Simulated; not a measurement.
# How the valence spectrum of CsI changes with photon energy

CsI, cubic, space group Pm3̄m (No. 221), a = 4.567 Å. Computed with LDA (a plane-wave cutoff of 420 eV and 6 × 6 × 6 k-points); the density of states was taken on 10 × 10 × 10 k-points. Each shell's density of states is weighted with its atomic cross section and its angular factor (linearly polarised light, analyser at 0°) and broadened (Gaussian of 0.15 eV, Lorentzian of 0.05 eV growing by 0.05 eV per eV of depth).

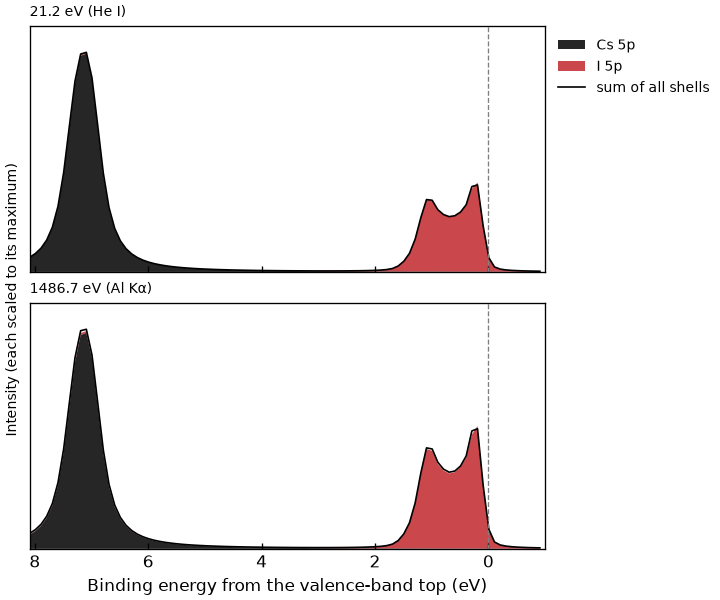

At 21.2 eV the plotted intensity is mostly Cs 5p (67 %) with I 5p (33 %). At 1486.7 eV the plotted intensity is a mix of Cs 5p (58 %) and I 5p (40 %). The share of I 5p grows the most on going to the higher photon energy. Deeper filled states (mostly I 5s, near 10.6 eV) aren't shown.

The levels are Kohn–Sham ones, so measured peaks can lie elsewhere, and satellites and background are missing. Spin–orbit coupling is left out; it splits the Cs 5p level in two, over 1 eV apart.

Cost of the run (SCF, bands and DOS, LDA, CsI, 2 atoms, k-mesh 6×6×6, cutoff 420 eV, dense mesh 10×10×10): 2.9 s of wall time on 2 threads of Intel Xeon 6975P-C (Granite Rapids), shared host.
